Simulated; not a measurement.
# Heat capacity of Be₂C from its phonons

Be₂C (space group Fm3̄m, No. 225), with a = 4.268 Å. The phonons behind the curve were computed with LDA by density-functional perturbation theory on 4 × 4 × 4 wavevectors (a plane-wave cutoff of 420 eV and 12 × 12 × 12 k-points), at the computed lattice constants.

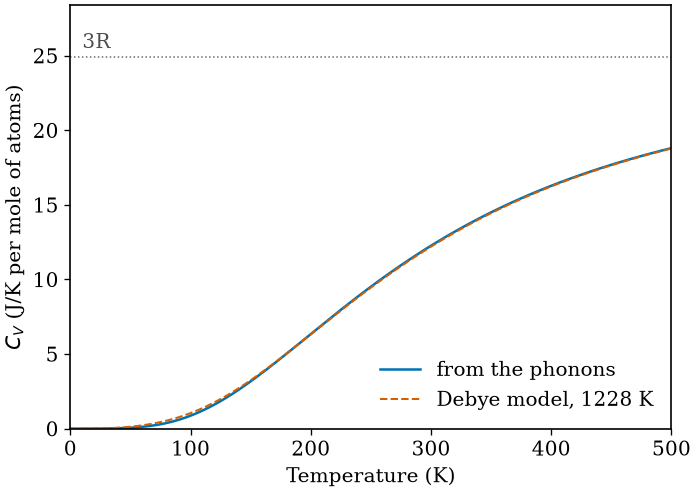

At 300 K the heat capacity is 12.3 J/K per mole of atoms, 49 % of the classical 3R = 24.9. It passes half of the classical value at 304 K. The highest phonon frequency is 990 cm⁻¹, which corresponds to 1425 K: far below that temperature the stiffest modes are hardly excited. The dashed line is a Debye model with 1228 K, taken from the second moment of the spectrum. It departs most near 97 K, where it is 0.2 J/K higher than the sum over the computed modes. All of this is harmonic, at constant volume.

Run time: 43 s on 4 threads of Intel Xeon Platinum 8488C (Sapphire Rapids), shared host (DFPT phonons, LDA, Be2C, 3 atoms, k-mesh 12×12×12, cutoff 420 eV, q-mesh 4×4×4).
